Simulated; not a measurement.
# Electronic density of states of 1T-TiS₂ monolayer stretched by 4 %

1T-TiS₂ monolayer stretched by 4 %; a = 3.548 Å in the plane. Calculated with the PBEsol functional (a plane-wave cutoff of 420 eV and 12 × 12 × 1 k-points). The curves are smoothed (Gaussian, σ = 0.14 eV). Zero is the top of the valence band.

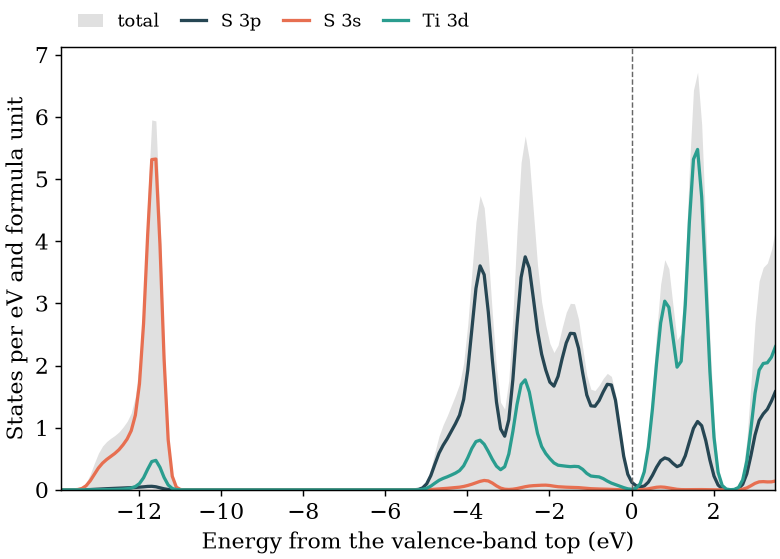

The uppermost 1 eV of the filled states is mostly S 3p (89 %). A gap of 0.5 eV follows; the lowest empty states (up to 1.5 eV above the edge) are mainly Ti 3d (81 %) with S 3p (16 %). The highest peak of filled states in the plot, at about −11.7 eV, is mainly S 3s (89 %). The filled states in the plot form two groups, 6.3 eV from each other: 12 electrons per formula unit between −5.0 and 0.0 eV (S 3p leads) and 4 electrons per formula unit between −13.3 and −11.3 eV (S 3s leads).

PBEsol as a rule gives too small a gap.

Run time: 3.8 s on 4 threads of Arm Neoverse V1, shared host (SCF, states at listed k-points and DOS, PBEsol, TiS2, 3 atoms, k-mesh 12×12×1, cutoff 420 eV).
